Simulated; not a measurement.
# BaS (Fm-3m): Grüneisen parameters, part 2 of 2

Aim: how the phonons of BaS (Fm-3m) shift with volume, and the thermal expansion that follows.

DFT LDA, scalar-relativistic, plane waves, PAW; PAW set soft_1.

So far, highest frequency on the path or at a solved wavevector (cm⁻¹): step 2 (phonons on a q mesh) 254.

### Step 4. Phonons at the other volume, volume ratio 0.97

The phonons are repeated at this volume on the same k and q meshes.

input.yaml reads:

```yaml
crystal:
  lattice:
    - [0.0, 3.1040927392, 3.1040927392]
    - [3.1040927392, 0.0, 3.1040927392]
    - [3.1040927392, 3.1040927392, 0.0]
  atoms:
    - { symbol: Ba, position: [0.0, 0.0, 0.0] }
    - { symbol: S, position: [0.5, 0.5, 0.5] }
kpoints:
  mp_grid: { grid: [8, 8, 8] }
hamiltonian:
  xc: lda
  pseudopotentials: { kind: paw, paw: { folder: soft_1 }, xc_functional: pbe }
scf:
  occupations: { method: fixed }
output:
  eigenvalues: true
phonons:
  method: dfpt
  dielectric: true
  rigid_motions: translations
  qmesh: [4, 4, 4]
  temperatures: { t_max: 1000, t_step: 50 }
  qpath:
    path:
      - [[0.0, 0.0, 0.0], [0.5, 0.0, 0.5], [0.625, 0.25, 0.625]]
      - [[0.375, 0.375, 0.75], [0.0, 0.0, 0.0], [0.5, 0.5, 0.5], [0.5, 0.25, 0.75], [0.5, 0.0, 0.5]]
    npoints: 10
```

Command:

```sh
> dft run input.yaml --threads 4 --pin off --max-ram 10240MiB --backend cpu --events-out ev --progress --plain --runs-dir out
```

Numbers of over 12 decimals in the logs are rounded to 6 here.

The log of the run:

```text
[...]
Crystal: 2 atoms, lattice volume = 59.818 Å³
Basis set: ecut = 420 eV, 1211 PW (Γ), exchange–correlation on 60×60×60 points (8 copies of the dense FFT grid, shifted against one another)
Bands: 12, of which v1, the nominal top of the filled ones, is band 8 counted from 1 (7 counted from 0)
Symmetry: 48 space group operations
k-points: 59 of 512 (irreducible under 8 space group operations, time reversal used)
[...]
SCF iter   1: F=—  HF=-6653.765539 eV  |F-HF|=—  |Δ(HF+E_count)|=         —  Δρ=2.25e-2  dr2=5.34e-1  ethr=3.10e-3  ⟨swp⟩=5.5  Hψ=4183  notcnv=0  defer=81
[...]
SCF iter   8: F=-6653.571056 eV  HF=-6653.571056 eV  |F-HF|=1.46e-11  |Δ(HF+E_count)|=   1.24e-9  Δρ=1.56e-7  dr2=1.90e-11  ethr=1.00e-12  ⟨swp⟩=9.4  Hψ=6399  notcnv=0
SCF 1 converged in 8 iterations: F = -6653.571056 eV  dr2 = 1.90e-11
[...]
DFPT response loops at Γ: preconditioner auto → none (the input reference at scf.mixing.eps_inf says where Resta's filter doesn't serve); β = 0.50; Broyden in place of MSR1
── the response to a field inside a basis, on 8×8×8 k-points: an SCF that follows is theirs, and a resumed run solves both again ──
Bands: 9, of which v1, the nominal top of the filled ones, is band 8 counted from 1 (7 counted from 0)
k-points: 60 of 512 (irreducible under 12 space group operations)
[...]
Eigensolver: Dense (60 Hₖ)
SCF iter   1: F=—  HF=-6653.570259 eV  |F-HF|=—  |Δ(HF+E_count)|=         —  Δρ=7.20e-5  dr2=4.36e-7  ethr=1.00e-1
[...]
SCF iter   3: F=-6653.570260 eV  HF=-6653.570260 eV  |F-HF|=6.58e-9  |Δ(HF+E_count)|=   1.69e-7  Δρ=2.59e-6  dr2=7.81e-9  ethr=6.71e-10
SCF 1 converged in 3 iterations: F = -6653.570260 eV  dr2 = 7.81e-9
[...]
NSCF: frozen V_eff on 29 k-points
[...]
SCF converged after 8 iterations
Free energy (F): -6653.571056 eV
[...]
Internal energy: -6653.571056 eV  (E = F + TS)
E sigma→0 (E₀):  -6653.571056 eV
Fermi energy:    6.395457 eV
[...]
--- Band table (eV; the first three rows and the last of 59) ---
  k-point 0: bands = [... 4 lower, -3.9871, 6.3955, 6.3955, 6.3955, 10.2139, 10.2139, 10.2139, 10.2283]
  k-point 1: bands = [... 4 lower, -3.4378, 5.9490, 6.1612, 6.1612, 10.1951, 10.4583, 10.4583, 10.8630]
  k-point 2: bands = [... 4 lower, -2.8490, 5.1430, 5.7023, 5.7023, 10.3929, 11.1472, 11.1472, 12.1554]
  k-point 58: bands = [... 4 lower, -3.0542, 5.1747, 6.0275, 6.0275, 10.5887, 10.5887, 13.1072, 13.5630]
--- Phonons (Γ-DFPT): 2 representative perturbations + reference, on 59 of 512 k-points (Σ response iterations 6) ---
  k mesh reduced under 8 symmetry operations, with k and −k counted as one. Each operation leaves every solved perturbation unchanged. A smaller set is not considered because the run solves the response to a homogeneous field
  ASR residual: 2.300e-4 → 0.000e0 eV/Å²; symmetrization residual: 3.179e-6 eV/Å²
  ASR residual per site (eV/Å²): 2.30e-4 6.21e-5
  Γ frequencies (cm⁻¹): 0.00 0.00 0.00 161.41 161.41 161.41
  ε∞ (high-frequency dielectric tensor):
        5.234990    -0.000000     0.000000
       -0.000000     5.234990     0.000000
        0.000000     0.000000     5.234990
  ε⁰ (static dielectric tensor: ions relaxed, cell fixed):
       13.767378     0.000000     0.000000
        0.000000    13.767378     0.000000
        0.000000     0.000000    13.767378
  ε⁰ − ε∞ (ionic part):
        8.532387     0.000000     0.000000
        0.000000     8.532387     0.000000
        0.000000     0.000000     8.532387
  softest optical mode at Γ: 161.41 cm⁻¹; the repairs (sum rule, projections) moved no ω² at Γ by more than (0.83 cm⁻¹)²
  Born effective charges Z* (e; rows j = field, columns β = displacement):
    site 0:
         2.65022    0.00000   -0.00000
         0.00000    2.65022    0.00000
         0.00000   -0.00000    2.65022
    site 1:
        -2.65022   -0.00000    0.00000
        -0.00000   -2.65022   -0.00000
        -0.00000    0.00000   -2.65022
  Z* charge neutrality: 1.402e-3 e pre-enforcement
  solved inside a basis spanned on kpoints, on 8×8×8 k-points, its susceptibility summed on 12×12×12: ε∞ is read to err by 1.4e-2, Z* by 1.1e-2 e (field_mesh: kpoints solves on kpoints); Z* is corrected for what the basis lacks
  optical modes at Γ without the LO–TO term, one row a degenerate level:
      ω (cm⁻¹)  modes    IR ((D/Å)²/amu)
        161.41      3            18.7028
  optical modes at Γ + LO–TO along q̂ = [1.0000, 0.0000, 0.0000]:
      ω (cm⁻¹)  modes    IR ((D/Å)²/amu)
        161.41      2            12.4686
        261.75      1             6.2343
  optical modes at Γ + LO–TO along q̂ = [0.0000, 1.0000, 0.0000]:
      ω (cm⁻¹)  modes    IR ((D/Å)²/amu)
        161.41      2            12.4686
        261.75      1             6.2343
  optical modes at Γ + LO–TO along q̂ = [0.0000, 0.0000, 1.0000]:
      ω (cm⁻¹)  modes    IR ((D/Å)²/amu)
        161.41      2            12.4686
        261.75      1             6.2343
--- Phonons (arbitrary-q DFPT): 8 irreducible q on the 4×4×4 mesh ---
[...]
interpolated dispersion: 63 rows × 6 modes
[...]
```

The job ended after 50 s (4 threads of AMD EPYC 9R14 (Zen 4), shared host; peak memory 1.2 GiB; 3.1 min of CPU time).

This step gave:

- sum-rule residual before enforcement: 2.30e-4 eV/Å²
- miss of the charge sum rule: 0.001402 e
- estimated error of the dielectric tensor: 0.01363
- estimated error of the Born charges: 0.01149 e
- highest frequency on the path or at a solved wavevector: 261.8 cm⁻¹
- mean frequency: 139.3 cm⁻¹
- Debye temperature (second moment): 280 K
- logarithmic mean frequency: 125.7 cm⁻¹
- highest optical mode at the zone centre (no LO-TO term): 161.4 cm⁻¹
- lowest optical zone-centre mode: 161.4 cm⁻¹
- mean high-frequency dielectric constant: 5.235
- largest Born charge (third of the trace): 2.650 e
- mean static dielectric constant: 13.77
- top of the zone-centre spectrum with the field: 261.8 cm⁻¹
- lowest mode on the q mesh (acoustic modes at Γ apart): 43.85 cm⁻¹
- zero-point energy per atom: 25.92 meV

Frequencies (cm⁻¹) solved at each irreducible wavevector; negative means imaginary. Frequencies by wavevector, by row:

```csv
q in reciprocal lattice units,star,mode 1,mode 2,mode 3,mode 4,mode 5,mode 6
0 0 0,1,0,0,0,161.4,161.4,161.4
0 0 0.25,8,60.9,60.9,92,173.3,173.3,252.4
0 0 -0.5,4,82.9,82.9,141.6,183.1,183.1,235.6
0 0.25 0.25,6,43.9,43.9,110.5,170.5,170.5,227.6
0 0.25 -0.5,24,74.7,89.1,115,176.7,183.3,212.9
0 0.25 -0.25,12,69.8,83.3,123.4,180.1,180.7,227.1
0 -0.5 -0.5,3,60.5,60.5,106.1,171,171,186.9
0.25 -0.5 -0.25,6,87.6,87.6,102.5,183,183,195.1
```

The highest optical mode at the zone centre (no LO-TO term) is 161.4 cm⁻¹, +10.0 cm⁻¹ against the base run.

### Step 5. Relaxing at another volume, volume ratio 1.03

The volume is scaled by 1.03 and held; symmetry leaves nothing to relax, so this is a single point. The modes can then be followed against volume.

input.yaml, the sections that differ from step 4:

```yaml
crystal:
  lattice:
    - [0.0, 3.1668185832, 3.1668185832]
    - [3.1668185832, 0.0, 3.1668185832]
    - [3.1668185832, 3.1668185832, 0.0]
  atoms:
    - { symbol: Ba, position: [0.0, 0.0, 0.0] }
    - { symbol: S, position: [0.5, 0.5, 0.5] }
output:
  forces: true
  stress: true
  eigenvalues: true
# kpoints, hamiltonian, scf: as in step 4
# phonons: removed
```

The log of the run:

```text
[...]
Crystal: 2 atoms, lattice volume = 63.518 Å³
Basis set: ecut = 420 eV, 1243 PW (Γ)
Bands: 12, of which v1, the nominal top of the filled ones, is band 8 counted from 1 (7 counted from 0)
Symmetry: 48 space group operations
[...]
k-points: 29 of 512
[...]
P = ⅓ Tr σ = -1.4058 GPa (-14.058 kbar)
--- Band table (eV; the first three rows and the last of 29) ---
  k-point 0: bands = [... 4 lower, -4.5087, 5.7905, 5.7905, 5.7905, 9.3023, 9.6048, 9.6048, 9.6048]
  k-point 1: bands = [... 4 lower, -4.1177, 5.3649, 5.5820, 5.5820, 9.5638, 9.8343, 9.8343, 9.9354]
  k-point 2: bands = [... 4 lower, -3.6089, 4.6050, 5.1681, 5.1681, 9.7512, 10.4801, 10.4801, 11.1702]
  k-point 28: bands = [... 4 lower, -3.7728, 4.6620, 5.3631, 5.3631, 9.9437, 9.9437, 12.1855, 12.6841]
[key lines of the parts left out:]
SCF converged after 7 iterations
Free energy (F): -6653.572038 eV
Fermi energy:    5.790483 eV
```

The job ended after 0.46 s (4 threads; peak memory 0.39 GiB).

This step gave:

* pressure: -1.406 GPa
* gap on the k-mesh: 1.967 eV
* volume per atom: 31.76 Å³
* direct gap on mesh: 2.059 eV

The run ends at a pressure of -1.41 GPa.

### Step 6. Phonons at the other volume, volume ratio 1.03

The phonons are repeated at this volume on the same k and q meshes.

input.yaml, the sections that differ from step 5:

```yaml
output:
  eigenvalues: true
phonons:
  method: dfpt
  dielectric: true
  rigid_motions: translations
  qmesh: [4, 4, 4]
  temperatures: { t_max: 1000, t_step: 50 }
  qpath:
    path:
      - [[0.0, 0.0, 0.0], [0.5, 0.0, 0.5], [0.625, 0.25, 0.625]]
      - [[0.375, 0.375, 0.75], [0.0, 0.0, 0.0], [0.5, 0.5, 0.5], [0.5, 0.25, 0.75], [0.5, 0.0, 0.5]]
    npoints: 10
# crystal, kpoints, hamiltonian, scf: as in step 5
```

The log of the run:

```text
[...]
Crystal: 2 atoms, lattice volume = 63.518 Å³
Basis set: ecut = 420 eV, 1243 PW (Γ), exchange–correlation on 60×60×60 points (8 copies of the dense FFT grid, shifted against one another)
Bands: 12, of which v1, the nominal top of the filled ones, is band 8 counted from 1 (7 counted from 0)
Symmetry: 48 space group operations
k-points: 59 of 512 (irreducible under 8 space group operations, time reversal used)
[...]
optical modes at Γ + LO–TO along q̂ = [0.0000, 1.0000, 0.0000]:
      ω (cm⁻¹)  modes    IR ((D/Å)²/amu)
        141.49      2            12.1370
        245.85      1             6.0685
  optical modes at Γ + LO–TO along q̂ = [0.0000, 0.0000, 1.0000]:
      ω (cm⁻¹)  modes    IR ((D/Å)²/amu)
        141.49      2            12.1370
        245.85      1             6.0685
--- Phonons (arbitrary-q DFPT): 8 irreducible q on the 4×4×4 mesh ---
[...]
interpolated dispersion: 63 rows × 6 modes
[...]
[key lines of the parts left out:]
SCF converged after 8 iterations
Free energy (F): -6653.572039 eV
Fermi energy:    5.790492 eV
```

Elapsed: 60 s, on 4 threads; peak memory 1.2 GiB; 3.6 min of CPU time.

Numbers from this step:

```
sum-rule residual before enforcement                    : 2.86e-4 eV/Å²
miss of the charge sum rule                             : 0.001433 e
estimated error of the dielectric tensor                : 0.01312
estimated error of the Born charges                     : 0.01146 e
highest frequency on the path or at a solved wavevector : 245.9 cm⁻¹
mean frequency                                          : 127.7 cm⁻¹
Debye temperature (second moment)                       : 256 K
logarithmic mean frequency                              : 116 cm⁻¹
highest optical mode at the zone centre (no LO-TO term) : 141.5 cm⁻¹
lowest optical zone-centre mode                         : 141.5 cm⁻¹
mean high-frequency dielectric constant                 : 5.041
largest Born charge (third of the trace)                : 2.615 e
mean static dielectric constant                         : 15.22
top of the zone-centre spectrum with the field          : 245.8 cm⁻¹
lowest mode on the q mesh (acoustic modes at Γ apart)   : 46.48 cm⁻¹
zero-point energy per atom                              : 23.74 meV
```

Frequencies (cm⁻¹) solved at each irreducible wavevector; negative means imaginary. Frequencies by wavevector, by row:

```csv
q in reciprocal lattice units,star,mode 1,mode 2,mode 3,mode 4,mode 5,mode 6
0 0 0,1,0,0,0,141.5,141.5,141.5
0 0 0.25,8,53.9,53.9,86.1,153.8,153.8,236.9
0 0 -0.5,4,72.9,72.9,132.7,164.2,164.2,220.9
0 0.25 0.25,6,46.5,46.5,96.8,149.3,149.3,215
0 0.25 -0.5,24,70.3,82.5,109.7,156.9,164,197.6
0 0.25 -0.25,12,71.3,72.9,112.8,159.6,161.9,213
0 -0.5 -0.5,3,64.4,64.4,103.2,149.9,149.9,170.1
0.25 -0.5 -0.25,6,87.9,87.9,93,163.3,163.3,178.9
```

The highest optical mode at the zone centre (no LO-TO term) is 141.5 cm⁻¹, -9.9 cm⁻¹ against the base run.

### Step 7. Grüneisen parameters

The Grüneisen parameter of a mode is minus the logarithmic change of its frequency with volume, −d ln ω / d ln V; weighted by heat capacity it gives the expansion.

Numbers from this step:

```yaml
bulk_modulus: 51.1 GPa
gap_deformation_potential: 1.831 eV
```

Phonon branches along the path, in cm⁻¹:

```csv
point,branch 1,branch 2,branch 3,branch 4,branch 5,branch 6
Γ,0,0,0,151,151,254
X,63,63,105,160,160,178
U,76,96,99,165,176,190
jump to K,76,96,99,165,176,190
Γ,0,0,0,151,151,254
L,78,78,137,174,174,228
W,88,88,98,173,173,187
X,63,63,105,160,160,178
```

The same for volume x 0.97:

```csv
point,branch 1,branch 2,branch 3,branch 4,branch 5,branch 6
Γ,0,0,0,161,161,262
X,60,60,106,171,171,187
U,78,96,102,175,186,199
K,78,96,102,175,186,199
Γ,0,0,0,161,161,262
L,83,83,142,183,183,236
W,88,88,103,183,183,195
X,60,60,106,171,171,187
```

The same for volume x 1.03:

```csv
point,branch 1,branch 2,branch 3,branch 4,branch 5,branch 6
Γ,0,0,0,142,142,246
X,64,64,103,150,150,170
U,74,95,97,156,168,182
K,74,95,97,156,168,182
Γ,0,0,0,142,142,246
L,73,73,133,164,164,221
W,88,88,93,163,163,179
X,64,64,103,150,150,170
```

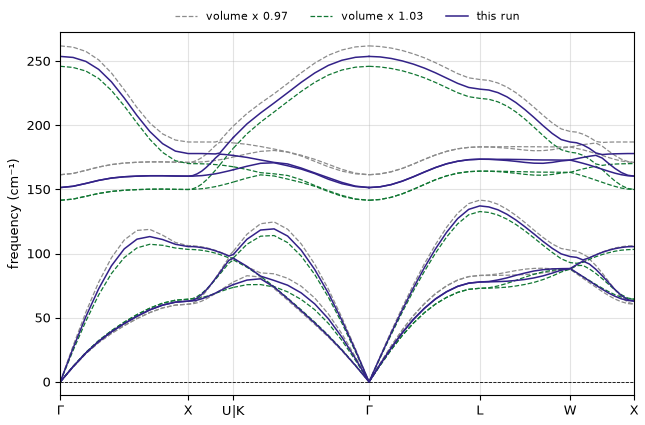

Phonon branches along the path; dashed: volume x 0.97 and volume x 1.03.

Mode Grueneisen parameter -dln(w)/dln(V), modes matched by rank; at Γ the acoustic branches take the value of a neighbouring point of the path. Mode grüneisen parameters along the path, in :

```csv
point,branch 1,branch 2,branch 3,branch 4,branch 5,branch 6
Γ,-0.56,-0.56,2.29,2.19,2.19,1.04
X,-1.04,-1.04,0.46,2.19,2.19,1.57
U,0.92,0.21,0.87,1.97,1.75,1.51
jump to K,0.92,0.21,0.87,1.97,1.75,1.51
Γ,-0.66,2.40,1.49,2.19,2.19,1.04
L,2.14,2.14,1.08,1.82,1.82,1.07
W,-0.06,-0.06,1.65,1.90,1.90,1.44
X,-1.04,-1.04,0.46,2.19,2.19,1.57
```

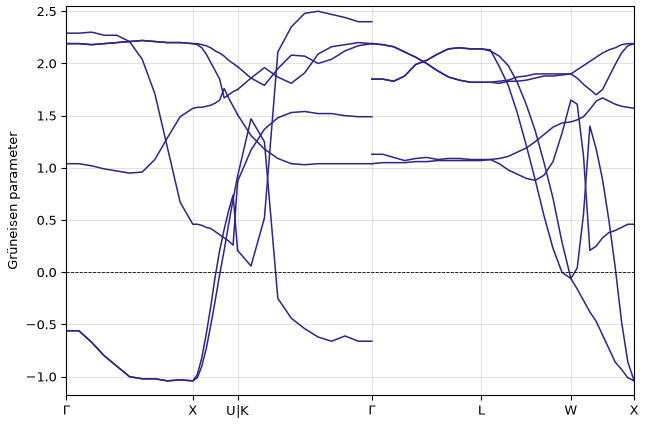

Mode grüneisen parameters along the path.

(dS/dlnV)/C_V. Thermodynamic Grueneisen parameter against temperature:

```csv
temperature (K),thermodynamic Grueneisen parameter
50,1.12
100,1.28
150,1.32
200,1.33
250,1.33
300,1.34
350,1.34
400,1.34
450,1.34
500,1.34
550,1.34
600,1.34
650,1.34
700,1.34
750,1.34
800,1.34
850,1.34
900,1.34
950,1.34
1000,1.34
```

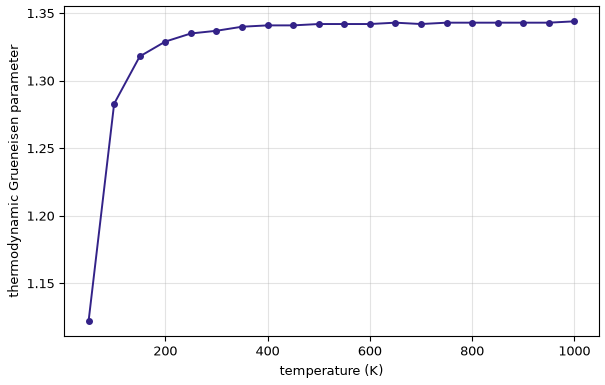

Thermodynamic Grueneisen parameter against temperature.

Gamma C_V/(B V) at the static volume. Table of volume expansion by temperature:

```csv
temperature (K),volume expansion (1e-6/K)
50,11.6
100,24.6
150,29.8
200,32.0
250,33.2
300,33.8
350,34.2
400,34.5
450,34.6
500,34.8
550,34.9
600,34.9
650,35
700,35.0
750,35.1
800,35.1
850,35.1
900,35.1
950,35.2
1000,35.2
```

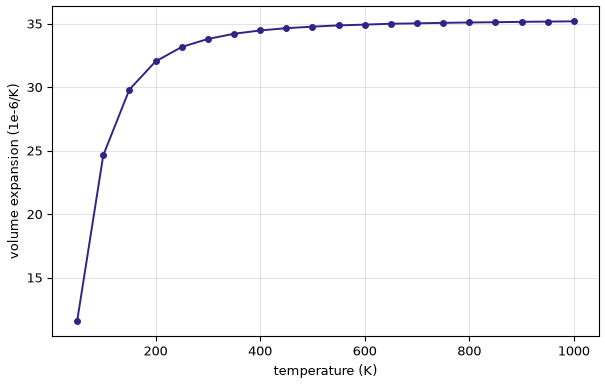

Volume expansion, plotted against temperature.

### Step 8. Results

| Property | Result |
| --- | --- |
| bulk modulus | 51.1 GPa |
| gap deformation potential | 1.83 eV |
| thermodynamic Grüneisen parameter at 300 K | 1.337 |
| volume expansion at 300 K, estimated | 33.8 × 10⁻⁶ K⁻¹ |

**Reading.** By this estimate the volume grows by 33.8 × 10⁻⁶ per kelvin at 300 K. Without the field, the highest optical mode at Γ goes from 161 to 141 cm⁻¹ as the cell grows, a Grüneisen parameter of 2.19. Mode parameters on the path run from -1.0 to 2.5, with a median of 1.6. Modes with negative values stiffen as the cell grows and pull against the expansion. Branches are matched by rank, so values near crossings are rough. The expansion is the Grüneisen estimate at the static volume, with the static bulk modulus. Spin-orbit coupling is left out, which can matter for the heavy elements here. The PAW files were made for PBE and serve the other functionals too.

[Logs are printed without paths, hosts, clocks, repeated set-up lines and the standing remarks that a program may print on its own settings, such as how far it seeks lower states.]

[Hosts, paths, dates, database ids (printed as entryN), source tags and the programs' standing remarks are cut or masked in the printed files.]
